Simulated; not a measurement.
# How the field shapes the ⁷¹Ga line of GaBO₃

GaBO₃ (space group R3̄c, No. 167). The field gradients at the nuclei come from a PBE calculation by the program. ⁷¹Ga has spin 3/2. Drawn is its central transition under fast spinning, to second order in the quadrupolar coupling, with 1.9 ppm of broadening; dotted lines mark the isotropic shift.

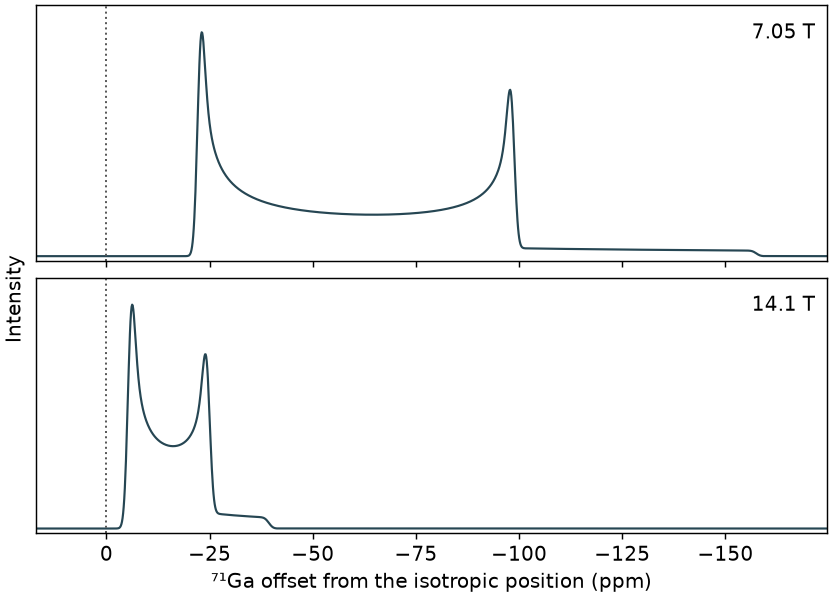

| site | neighbours | atoms in the computed cell | C_Q (MHz) | η |
| --- | --- | --- | --- | --- |
| Ga | six O at 1.99 Å | 2 | 4.61 | 0.00 |

One site gives one such line: its steps and horns come from crystallites in all orientations, not from several sites. The second-order effect pulls the line to the right of its isotropic position, the centre of gravity of Ga by 63.0 ppm at 7.05 T and by 15.7 ppm at 14.1 T. In ppm it falls with the square of the field, so the width shrinks by the same factor, 4.0.

Cost of the run (SCF and fields at the nuclei, PBE, GaBO3, 10 atoms, k-mesh 5×5×5, cutoff 420 eV): 1.5 s of wall time on 4 threads of Intel Xeon Platinum 8175M at 2.50GHz (Skylake/Cascade Lake), shared host.
